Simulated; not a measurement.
# One crystal, many levels of theory: Al2ZnO4 (Gahnite)

Aim: the gap of Al2ZnO4 (Gahnite) at several levels of theory on one structure, with the time that each takes.

Main program and level: unnamed code; density functionals, hybrids and G0W0, plane waves, PAW.

## (1) The starting structure

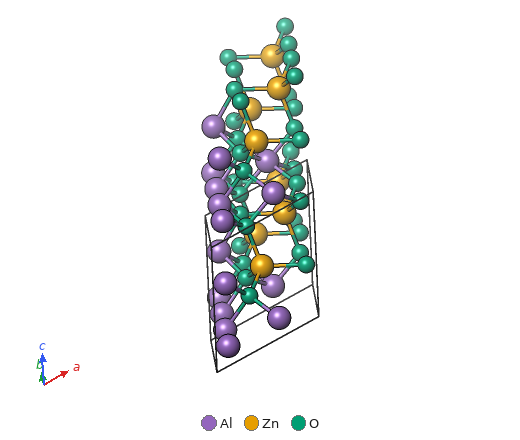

The starting structure, seen slightly off an axis (aluminium purple, zinc orange, oxygen teal). 1×2×2 cells are drawn. Bonds to atoms that aren't drawn are left out.

The cell and positions come from the Crystallography Open Database and are kept as given unless a step says otherwise.

The logs state that the PAW files were generated under PBE.

## (2) LDA on the 6×6×6 mesh

Levels along a band path and on the mesh show where this functional puts the band edges.

This step: DFT, LDA, plane waves, PAW; PAW set soft_1.

Input file input.yaml:

```yaml
crystal:
  lattice:
    - [0.0, 4.0427, 4.0427]
    - [4.0427, 0.0, 4.0427]
    - [4.0427, 4.0427, 0.0]
  atoms:
    - { symbol: Al, position: [0.125, 0.125, 0.125] }
    - { symbol: Al, position: [0.625, 0.125, 0.125] }
    - { symbol: Al, position: [0.125, 0.125, 0.625] }
    - { symbol: Al, position: [0.125, 0.625, 0.125] }
    - { symbol: Zn, position: [0.75, 0.75, 0.75] }
    - { symbol: Zn, position: [0.5, 0.5, 0.5] }
    - { symbol: O, position: [0.8894, 0.8894, 0.8894] }
    - { symbol: O, position: [0.9182, 0.3606, 0.3606] }
    - { symbol: O, position: [0.8894, 0.8894, 0.3318] }
    - { symbol: O, position: [0.3606, 0.9182, 0.3606] }
    - { symbol: O, position: [0.3318, 0.8894, 0.8894] }
    - { symbol: O, position: [0.3606, 0.3606, 0.3606] }
    - { symbol: O, position: [0.8894, 0.3318, 0.8894] }
    - { symbol: O, position: [0.3606, 0.3606, 0.9182] }
kpoints:
  mp_grid: { grid: [6, 6, 6] }
  band_path:
    path:
      - [[0.0, 0.0, 0.0], [0.5, 0.0, 0.5], [0.625, 0.25, 0.625]]
      - [[0.375, 0.375, 0.75], [0.0, 0.0, 0.0], [0.5, 0.5, 0.5], [0.5, 0.25, 0.75], [0.5, 0.0, 0.5]]
    npoints: 10
hamiltonian:
  xc: lda
  pseudopotentials: { kind: paw, paw: { folder: soft_1 }, xc_functional: pbe }
scf:
  occupations: { method: fermi_dirac, width: 0.02 }
  n_extra_bands: 8
output:
  eigenvalues: true
  write_density: true
  write_potential: true
  elf: true
  volumetric_format: npy
```

Command:

```sh
$ dft run input.yaml --threads 3 --pin off --max-ram 92160MiB --backend cuda --events-out ev --progress --plain --runs-dir out --devices 1 --max-vram 13GiB
```

Numbers of over 12 decimals in the logs are rounded to 6 here.

Output:

```text
scf.n_extra_bands = 8 over 42 filled bands (N_el = 84.0): the run solves 50 bands
GPUs: using 1 of 1 available (devices: 1).
Engine: dft, x86_64-unknown-linux-gnu
Pseudopotentials: kind: paw
Pseudopotential: Al, paw, valence charge 3, recommended cutoff 420 eV (normal), soft_1/Al.paw
Pseudopotential: Zn, paw, valence charge 12, recommended cutoff 420 eV (normal), soft_1/Zn.paw
Pseudopotential: O, paw, valence charge 6, recommended cutoff 420 eV (normal), soft_1/O.paw
Functional definition: SPW92
  exchange = slater_x
  correlation = pw_c
device memory: the entry about to start is reckoned to put 3.6 GiB on a device that reports 33.7 GiB free (of which the cap on the GPU budget leaves the run 13.0 GiB)
GPU FFT provider: cuFFT
GPU libraries: cuBLAS 13.8.2, cuFFT 12.4.0, cuSOLVER 12.3.4
Crystal: 14 atoms, lattice volume = 132.143 Å³
Basis set: ecut = 420 eV, 2637 PW (Γ)
Bands: 50, of which v1, the nominal top of the filled ones, is band 42 counted from 1 (41 counted from 0)
Symmetry: 48 space group operations
Space group: Fd-3m (ITA 227), of the structure as read, at distance tolerance 5.1e-5 Å
k-points: 16 of 216
Non-local potential: Al, projectors of the file, l = 0: 2, l = 1: 2, l = 2: 1
Non-local potential: Zn, projectors of the file, l = 0: 2, l = 1: 2, l = 2: 3, l = 3: 1
Non-local potential: O, projectors of the file, l = 0: 2, l = 1: 2, l = 2: 1
PAW form: soft (Blöchl's): semilocal exchange-correlation on the pseudo side does not see the compensation charge
PAW frozen core: Al, regenerated for the run's functional, and the local potential with it (the file was generated under x = pbe(κ = 0.804, μ = 0.219515), c = pbe(β = 0.066725))
PAW frozen core: Zn, regenerated for the run's functional, and the local potential with it (the file was generated under x = pbe(κ = 0.804, μ = 0.219515), c = pbe(β = 0.066725))
PAW frozen core: O, regenerated for the run's functional, and the local potential with it (the file was generated under x = pbe(κ = 0.804, μ = 0.219515), c = pbe(β = 0.066725))
PAW one-centre angular grid: Al, 110 points (default); XC on 64 Gauss nodes
PAW one-centre angular grid: Zn, 590 points (default); XC on 64 Gauss nodes
PAW one-centre angular grid: O, 110 points (default); XC on 64 Gauss nodes
Initial density: superposition of atomic densities (chi_scale 0.1, normalization cell, long waves kept (reshape's long-wave potential 0.23 eV rms))
Initial wavefunctions: pseudopotential atomic-orbital guess
GPU buffer pool allocated for 64000 grid points (all kernels)
GPU transforms: local potential and band sums: pruned to the plane-wave sphere, on 40×40×40
Functional: x = slater, c = lda
SCF iter   1: F=—  HF=-13009.702249 eV  |F-HF|=—  |Δ(HF+E_count)|=         —  Δρ=1.23e-1  dr2=1.43e1  ethr=3.10e-3  ⟨swp⟩=10.1  Hψ=3925  notcnv=0
preconditioner: auto → Resta (q_TF=auto, 2.530 Å⁻¹)  ε∞=4.6  [insulator: Δε(μ)=4.737 eV  Ē_g=15.684 eV  σ=0.020 eV  W_gap=1.00  n_scr=26 (ndim 8)  ℏωp=29.6 eV  f_vac=0.000  D(μ)=0.00/eV (n_scr^D=0)  ε∞_Penn≈4.6]
SCF iter   2: F=—  HF=-13005.337637 eV  |F-HF|=—  |Δ(HF+E_count)|=    4.36e0  Δρ=3.52e-2  dr2=1.23e0  ethr=3.10e-3  ⟨swp⟩=3.4  Hψ=1777  notcnv=0  defer=46
SCF iter   3: F=—  HF=-13004.728995 eV  |F-HF|=—  |Δ(HF+E_count)|=   6.09e-1  Δρ=2.03e-2  dr2=4.41e-1  ethr=1.47e-3  ⟨swp⟩=2.1  Hψ=1542  notcnv=0  defer=45
SCF iter   4: F=—  HF=-13004.653574 eV  |F-HF|=—  |Δ(HF+E_count)|=   7.54e-2  Δρ=1.07e-2  dr2=6.70e-2  ethr=5.25e-4  ⟨swp⟩=3.0  Hψ=1599  notcnv=0  defer=47
SCF iter   5: F=—  HF=-13004.663277 eV  |F-HF|=—  |Δ(HF+E_count)|=   9.70e-3  Δρ=3.82e-3  dr2=8.52e-3  ethr=7.97e-5  ⟨swp⟩=3.0  Hψ=1458  notcnv=0  defer=47
SCF iter   6: F=—  HF=-13004.661139 eV  |F-HF|=—  |Δ(HF+E_count)|=   2.14e-3  Δρ=8.77e-4  dr2=4.60e-4  ethr=1.01e-5  ⟨swp⟩=2.1  Hψ=1421  notcnv=0  defer=47
SCF iter   7: F=—  HF=-13004.661308 eV  |F-HF|=—  |Δ(HF+E_count)|=   1.69e-4  Δρ=1.00e-4  dr2=9.63e-6  ethr=5.48e-7  ⟨swp⟩=2.0  Hψ=1294  notcnv=0  defer=47
SCF iter   8: F=—  HF=-13004.661319 eV  |F-HF|=—  |Δ(HF+E_count)|=   1.06e-5  Δρ=1.60e-5  dr2=3.53e-7  ethr=1.15e-8  ⟨swp⟩=2.0  Hψ=1385  notcnv=0  defer=47
SCF iter   9: F=-13004.661319 eV  HF=-13004.661319 eV  |F-HF|=1.83e-9  |Δ(HF+E_count)|=   4.05e-9  Δρ=2.55e-6  dr2=9.63e-9  ethr=1.19e-10  ⟨swp⟩=12.8  Hψ=2729  notcnv=0
SCF 1 converged in 9 iterations: F = -13004.661319 eV  dr2 = 9.63e-9
[...]
device memory: the entry about to start is reckoned to put 2.8 GiB on a device that reports 33.7 GiB free (of which the cap on the GPU budget leaves the run 13.0 GiB)
NSCF: frozen V_eff on 62 k-points
SCF converged after 9 iterations
Free energy (F): -13004.661319 eV
Harris-Foulkes:  -13004.661319 eV  (|F-HF|=1.83e-9)
Internal energy: -13004.661319 eV  (E = F + TS)
E sigma→0 (E₀):  -13004.661319 eV
Fermi energy:    9.130122 eV
--- Per-component energies (eV) ---
  E_band       = 109.493290
  E_kinetic    = 1763.104793
  E_local      = -6581.671097  (includes V_loc(G=0)·N_el)
  E_nonlocal   = 2128.796820
  E_hartree    = 2492.598831
  E_xc         = -878.196598
  E_vxc        = -958.481232  (∫ρ·V_xc dr)
  E_paw        = -6653.965980  (= ΣΔE_a)
  E_vpaw       = -1227.455609  (= ΣTr[D̂ρ^β])
  E_aug_tail   = 0.006221  (compensation charges beyond the density's cutoff)
  E_ewald      = -5279.446833
  E_core_change = 4.112525  (= ΣΔE_core)
  E_smearing   = -0.000000  (= −TS)
  E_closure    = 0.000000  (closes the sum)
  Σ components = -13004.661319   (vs F -13004.661319, Δ=0.00e0)
--- Band table (eV; the first three rows and the last of 16) ---
  k-point 0: bands = [... 38 lower, 6.5781, 7.0984, 7.0984, 7.0984, 11.1159, 14.2554, 14.7737, 14.7737, ... 4 higher]
  k-point 1: bands = [... 38 lower, 6.5652, 6.5865, 7.0649, 7.0649, 11.5818, 14.1609, 14.9890, 14.9890, ... 4 higher]
  k-point 2: bands = [... 38 lower, 6.5921, 6.5921, 6.9394, 6.9394, 12.4957, 13.8831, 15.2873, 15.4959, ... 4 higher]
  k-point 15: bands = [... 38 lower, 6.3782, 6.3782, 6.5292, 6.5292, 13.9651, 13.9651, 15.6388, 15.6388, ... 4 higher]
```

Elapsed: 3.4 s, on 1 × NVIDIA H100 80GB HBM3 (shared by 6 runs) with 3 threads of AMD EPYC 7R13 (Zen 3), shared host; peak memory 0.92 GiB.

Reading the cycles: dr2 is the Hartree energy of the density residual (eV), the measure of convergence; HF is the Harris–Foulkes estimate of the energy, which meets the free energy F at convergence.

Numbers from this step:

```yaml
filled_bands: 42
gap: 4.015 eV
valence_top_at: k = (0.075, 0.075, 0.150)
conduction_bottom_at: Γ
least_direct_gap: 4.017 eV
```

Over mesh and path the gap is 4.015 eV, from k = (0.075, 0.075, 0.150) to k = Γ. The least direct gap found is 4.017 eV, at k = Γ. On the 6×6×6 mesh alone the same run gives 4.017 eV, so that mesh misses an edge of LDA: 4.017 − 4.015 = +0.002 eV.

## (3) r2SCAN on the 6×6×6 mesh

r2SCAN is a meta-GGA: it depends on the kinetic-energy density as well as on the density and its gradient.

This step: DFT, r2SCAN, plane waves, PAW; PAW set soft_1.

input.yaml, the sections that differ from step 2:

```yaml
kpoints:
  mp_grid: { grid: [6, 6, 6] }
  band_path:
    path:
      - [0.0, 0.0, 0.0]
      - [0.5, 0.0, 0.5]
      - [0.625, 0.25, 0.625]
      - [0.375, 0.375, 0.75]
      - [0.5, 0.5, 0.5]
      - [0.5, 0.25, 0.75]
      - [0.075, 0.075, 0.15]
    npoints: 1
hamiltonian:
  xc: r2scan
  pseudopotentials: { kind: paw, paw: { folder: soft_1 } }
scf:
  occupations: { method: fixed }
  n_extra_bands: 8
# crystal, output: as in step 2
```

Output:

```text
[...]
GPUs: using 1 of 1 available (devices: 1).
[...]
GPU FFT provider: cuFFT
GPU libraries: cuBLAS 13.8.2, cuFFT 12.4.0, cuSOLVER 12.3.4
Crystal: 14 atoms, lattice volume = 132.143 Å³
Basis set: ecut = 500 eV, 3383 PW (Γ), exchange–correlation on 180×180×180 points (64 copies of the dense FFT grid, shifted against one another)
Bands: 50, of which v1, the nominal top of the filled ones, is band 42 counted from 1 (41 counted from 0)
Symmetry: 48 space group operations
[...]
k-points: 16 of 216
[...]
GPU buffer pool allocated for 91125 grid points (all kernels)
[...]
SCF iter   1: F=—  HF=-13385.032004 eV  |F-HF|=—  |Δ(HF+E_count)|=         —  Δρ=1.39e-1  dr2=1.81e1  dr2_τ=1.43e0  ethr=3.10e-3  ⟨swp⟩=5.4  Hψ=3066  notcnv=0  defer=91
[...]
SCF iter   9: F=-13381.455590 eV  HF=-13381.455590 eV  |F-HF|=6.80e-9  |Δ(HF+E_count)|=   3.54e-8  Δρ=3.51e-6  dr2=1.90e-8  dr2_τ=1.33e-9  ethr=1.19e-10  ⟨swp⟩=15.6  Hψ=4080  notcnv=0
SCF 1 converged in 9 iterations: F = -13381.455590 eV  dr2 = 1.90e-8
[...]
NSCF: frozen V_eff on 7 k-points
SCF converged after 9 iterations
Free energy (F): -13381.455590 eV
[...]
Internal energy: -13381.455590 eV  (E = F + TS)
E sigma→0 (E₀):  -13381.455590 eV
Fermi energy:    7.107455 eV
[...]
--- Band table (eV; the first three rows and the last of 16) ---
  k-point 0: bands = [... 38 lower, 6.6153, 7.1075, 7.1075, 7.1075, 11.8465, 15.2531, 15.7156, 15.7156, ... 4 higher]
  k-point 1: bands = [... 38 lower, 6.5972, 6.6160, 7.0722, 7.0722, 12.3057, 15.0872, 15.9235, 15.9235, ... 4 higher]
  k-point 2: bands = [... 38 lower, 6.6107, 6.6107, 6.9462, 6.9462, 13.2431, 14.7487, 16.3245, 16.4094, ... 4 higher]
  k-point 15: bands = [... 38 lower, 6.3870, 6.3870, 6.5320, 6.5320, 14.7623, 14.7623, 16.5437, 16.5437, ... 4 higher]
```

It took 8.9 s on 1 × NVIDIA H100 80GB HBM3 (shared by 6 runs) with 3 threads; peak memory 1.2 GiB.

Numbers from this step:

```yaml
gap: 4.738 eV
valence_top_at: k = (0.075, 0.075, 0.150)
conduction_bottom_at: Γ
least_direct_gap: 4.739 eV
```

Over mesh and listed points the gap is 4.738 eV, from k = (0.075, 0.075, 0.150) to k = Γ, and equal within 1 meV to the least direct gap at k = Γ. r2SCAN against LDA: 4.738 − 4.015 = +0.723 eV. The runs also differ in plane-wave cutoff (420 eV and 500 eV), so how much of this comes from the functional alone is not known.

## (4) HSE06 on the 4×4×4 mesh

HSE06 mixes in a quarter of exact exchange at short range.

This step: DFT, HSE06, plane waves, PAW; PAW set soft_1.

Edit input.yaml of step 3 so:

```diff
@@ -21,3 +21,3 @@
 kpoints:
-  mp_grid: { grid: [6, 6, 6] }
+  mp_grid: { grid: [4, 4, 4] }
   band_path:
@@ -33,3 +33,3 @@
 hamiltonian:
-  xc: r2scan
+  xc: hse06
   pseudopotentials: { kind: paw, paw: { folder: soft_1 } }
@@ -40,5 +40 @@
   eigenvalues: true
-  write_density: true
-  write_potential: true
-  elf: true
-  volumetric_format: npy
```

Output:

```text
[...]
GPUs: using 1 of 1 available (devices: 1).
[...]
davidson cushion auto → on  (no smearing: the cushion is to keep the highest requested band from converging to the state above it; pin scf.eigensolver.cushion to override)
[...]
GPU FFT provider: cuFFT
GPU libraries: cuBLAS 13.8.2, cuFFT 12.4.0, cuSOLVER 12.3.4
Crystal: 14 atoms, lattice volume = 132.143 Å³
Basis set: ecut = 420 eV, 2637 PW (Γ)
[...]
Fermi energy:    6.176587 eV
[...]
--- Band table (eV; the first three rows and the last of 8) ---
  k-point 0: bands = [... 38 lower, 5.6245, 6.1766, 6.1766, 6.1766, 12.1342, 15.7026, 15.9279, 15.9279, ... 4 higher]
  k-point 1: bands = [... 38 lower, 5.5999, 5.5999, 6.0908, 6.0908, 13.0686, 15.3080, 16.3988, 16.3988, ... 4 higher]
  k-point 2: bands = [... 38 lower, 5.7103, 5.7103, 5.8876, 5.8876, 14.3970, 14.6188, 16.6657, 17.0154, ... 4 higher]
  k-point 7: bands = [... 38 lower, 5.4784, 5.4784, 5.4901, 5.4901, 15.2355, 15.2355, 16.7772, 16.7772, ... 4 higher]
[key lines of the parts left out:]
Free energy (F): -13345.458827 eV
```

Elapsed: 35 s, on 1 × NVIDIA H100 80GB HBM3 (shared by 6 runs) with 3 threads; peak memory 1.5 GiB; 77 s of CPU time.

Numbers from this step:

| Item | Value |
| --- | --- |
| gap | 5.956 eV |
| valence top at | k = (0.075, 0.075, 0.150) |
| conduction bottom at | Γ |
| least direct gap | 5.958 eV |
| exact-exchange fraction | 0.25 |

Over mesh and listed points the gap is 5.956 eV, from k = (0.075, 0.075, 0.150) to k = Γ. The least direct gap found is 5.958 eV, at k = Γ. On the 4×4×4 mesh alone the same run gives 5.958 eV, so that mesh misses an edge of HSE06: 5.958 − 5.956 = +0.002 eV. HSE06 against LDA: 5.956 − 4.015 = +1.941 eV. The runs also differ in mesh (6×6×6 and 4×4×4), so how much of this comes from the functional alone is not known.

## (5) PBE0 on the 4×4×4 mesh

PBE0 mixes in a quarter of exact exchange at all distances.

This step: DFT, PBE0, plane waves, PAW; PAW set soft_1.

Edit input.yaml of step 4 so:

```diff
@@ -33,3 +33,3 @@
 hamiltonian:
-  xc: hse06
+  xc: pbe0
   pseudopotentials: { kind: paw, paw: { folder: soft_1 } }
@@ -40 +40,5 @@
   eigenvalues: true
+  write_density: true
+  write_potential: true
+  elf: true
+  volumetric_format: npy
```

Output:

```text
[...]
GPUs: using 1 of 1 available (devices: 1).
[...]
GPU FFT provider: cuFFT
GPU libraries: cuBLAS 13.8.2, cuFFT 12.4.0, cuSOLVER 12.3.4
Crystal: 14 atoms, lattice volume = 132.143 Å³
Basis set: ecut = 420 eV, 2637 PW (Γ)
Bands: 50, of which v1, the nominal top of the filled ones, is band 42 counted from 1 (41 counted from 0)
Symmetry: 48 space group operations
[...]
k-points: 8 of 64
[...]
Fermi energy:    5.780534 eV
[...]
--- Band table (eV; the first three rows and the last of 8) ---
  k-point 0: bands = [... 38 lower, 5.2207, 5.7805, 5.7805, 5.7805, 12.4699, 16.0668, 16.2782, 16.2782, ... 4 higher]
  k-point 1: bands = [... 38 lower, 5.1965, 5.1965, 5.6927, 5.6927, 13.4165, 15.6662, 16.7518, 16.7518, ... 4 higher]
  k-point 2: bands = [... 38 lower, 5.3080, 5.3080, 5.4865, 5.4865, 14.7595, 14.9732, 17.0365, 17.3698, ... 4 higher]
  k-point 7: bands = [... 38 lower, 5.0739, 5.0739, 5.0858, 5.0858, 15.6007, 15.6007, 17.1401, 17.1401, ... 4 higher]
[key lines of the parts left out:]
Free energy (F): -13347.010791 eV
```

Elapsed: 30 s, on 1 × NVIDIA H100 80GB HBM3 (shared by 6 runs) with 3 threads; peak memory 1.4 GiB.

Numbers from this step:

| Property | Result |
| --- | --- |
| gap | 6.688 eV |
| valence top at | k = (0.075, 0.075, 0.150) |
| conduction bottom at | Γ |
| least direct gap | 6.689 eV |
| exact-exchange fraction | 0.25 |

Over mesh and listed points the gap is 6.688 eV, from k = (0.075, 0.075, 0.150) to k = Γ. The least direct gap found is 6.689 eV, at k = Γ. On the 4×4×4 mesh alone the same run gives 6.689 eV, so that mesh misses an edge of PBE0: 6.689 − 6.688 = +0.001 eV. PBE0 against HSE06: 6.688 − 5.956 = +0.732 eV, with the same mesh, files and cutoff, and both edges at the same k points.

## (6) G0W0@LDA, 4×4×4 mesh, 724 empty bands, screening to 180 eV, PAW set soft_1 files

G0W0 replaces the xc potential by a self-energy built once from the orbitals of the start. Levels are corrected in the window of bands that the input names, at points of the mesh.

This step: G0W0 on LDA, plane waves, PAW; PAW set soft_1.

Edit input.yaml of step 5 so:

```diff
@@ -22,23 +22,12 @@
   mp_grid: { grid: [4, 4, 4] }
-  band_path:
-    path:
-      - [0.0, 0.0, 0.0]
-      - [0.5, 0.0, 0.5]
-      - [0.625, 0.25, 0.625]
-      - [0.375, 0.375, 0.75]
-      - [0.5, 0.5, 0.5]
-      - [0.5, 0.25, 0.75]
-      - [0.075, 0.075, 0.15]
-    npoints: 1
 hamiltonian:
-  xc: pbe0
-  pseudopotentials: { kind: paw, paw: { folder: soft_1 } }
+  xc: lda
+  pseudopotentials: { kind: paw, paw: { folder: soft_1 }, xc_functional: pbe }
 scf:
   occupations: { method: fixed }
-  n_extra_bands: 8
-output:
-  eigenvalues: true
-  write_density: true
-  write_potential: true
-  elf: true
-  volumetric_format: npy
+gw:
+  n_empty_bands: 724
+  ecut_chi: 180.0
+  qp_bands: [v4, c4]
+  qp_kpoints: band_edges
+  screening: { model: contour_deformation }
```

Output:

```text
GPUs: using 1 of 1 available (devices: 1).
[...]
GPU FFT provider: cuFFT
GPU libraries: cuBLAS 13.8.2, cuFFT 12.4.0, cuSOLVER 12.3.4
Crystal: 14 atoms, lattice volume = 132.143 Å³
Basis set: ecut = 420 eV, 2637 PW (Γ)
Bands: 56, of which v1, the nominal top of the filled ones, is band 42 counted from 1 (41 counted from 0)
Symmetry: 48 space group operations
[...]
k-points: 8 of 64
[...]
0    46     14.7737    -8.3429    -4.2070   -13.8506  0.8466    16.0865    16.0744  root
[...]
7    43     13.9891   -11.5097    -4.2929   -17.3824  0.8218    15.5884    15.5688  root
     7    44     13.9891   -11.5097    -4.2929   -17.3824  0.8218    15.5884    15.5688  root
     7    45     15.5665   -10.3309    -4.4088   -16.2053  0.8247    17.0514    17.0320  root
     7    46     15.5665   -10.3309    -4.4088   -16.2053  0.8247    17.0514    17.0320  root
[key lines of the parts left out:]
SCF converged after 9 iterations
Free energy (F): -13004.661173 eV
Fermi energy:    7.098481 eV
```

The job ended after 36 s (1 × NVIDIA H100 80GB HBM3 (shared by 6 runs) with 3 threads; peak memory 2.4 GiB; 58 s of CPU time).

Numbers from this step:

```
bands summed                                    : 766
RPA ε∞ on this mesh (eigenvalues)               : 3.363, 3.363, 3.363
plane waves in the screening matrix             : 725
G0W0 gap over the corrected points              : 6.590 eV
k of the valence top                            : 0, 0, 0
k of the conduction bottom                      : 0, 0, 0
starting gap on the mesh                        : 4.017 eV
Z at the valence top                            : 0.7904
Z at the conduction bottom                      : 0.8383
least direct G0W0 gap over the corrected points : 6.590 eV
```

Over all 8 irreducible mesh points the G0W0 gap is 6.590 eV, direct, at k = Γ. The LDA gap of this run on the mesh is 4.017 eV. The two states that bound the G0W0 gap lie that far apart at the start, so the correction of the gap is 6.590 − 4.017 = +2.573 eV.

(Continued in part 2 of 2.)

[Paths, hosts, dates, memory and timing lines, banners, echoed tables and standing remarks are left out of the program output.]

[Logs are printed without paths, hosts, clocks, repeated set-up lines and the standing remarks that a program may print on its own settings, such as how far it seeks lower states.]

[Runs of the session that timed out or met a known fault of the program may be left out.]

[Cells called generated may have been cut or substituted from an entry of the Crystallography Open Database or the Materials Project.]

[Hosts, paths, dates, database ids (printed as entryN), source tags and the programs' standing remarks are cut or masked in the printed files.]

[Where an RPA ε∞ is given, it is that of the G0W0 mesh and is not shown converged in it. Names of k-points follow the symmetry that the program found, which can be lower than the space group named. Band edges on a path are those of the sampled points; other points can move an edge, and change direct to indirect where valleys lie close.]

[Hybrid gaps are those of their k-mesh and are not shown converged in it.]
